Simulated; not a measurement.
# How TaC expands on heating

TaC in the cubic space group Fm3̄m; a = 4.444 Å. Computed with PBE+D3(BJ) phonons from the program in the quasi-harmonic approximation.

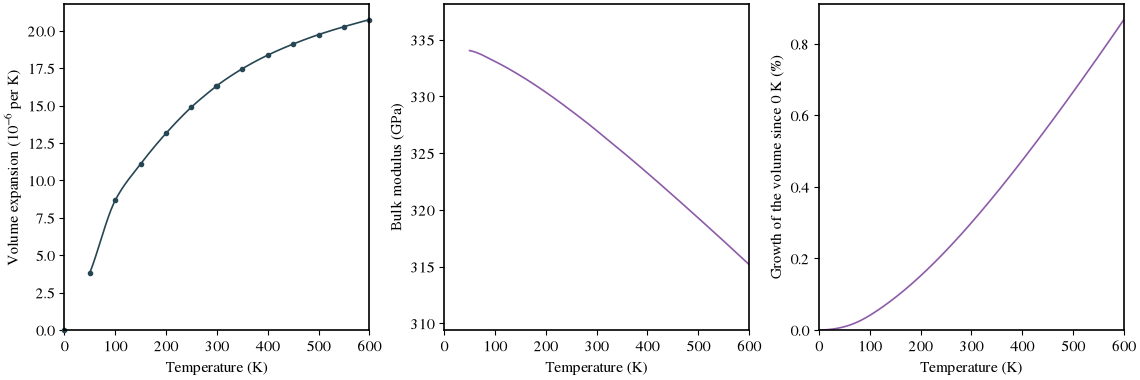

At 300 K the volume grows by 16.3 × 10⁻⁶ per kelvin, which is 5.4 × 10⁻⁶ for a length. The bulk modulus falls from 334 GPa near 0 K to 315 GPa at 600 K. From 0 to 600 K the volume grows by 0.87 % in all. These are quasi-harmonic values: phonons at several volumes, no other anharmonic effects.

The run (DFPT phonons and thermal expansion, PBE+D3(BJ), TaC, 2 atoms, k-mesh 16×16×16, cutoff 487.2 eV, q-mesh 4×4×4) took 25 min on 4 threads of Arm Neoverse V1, shared host.
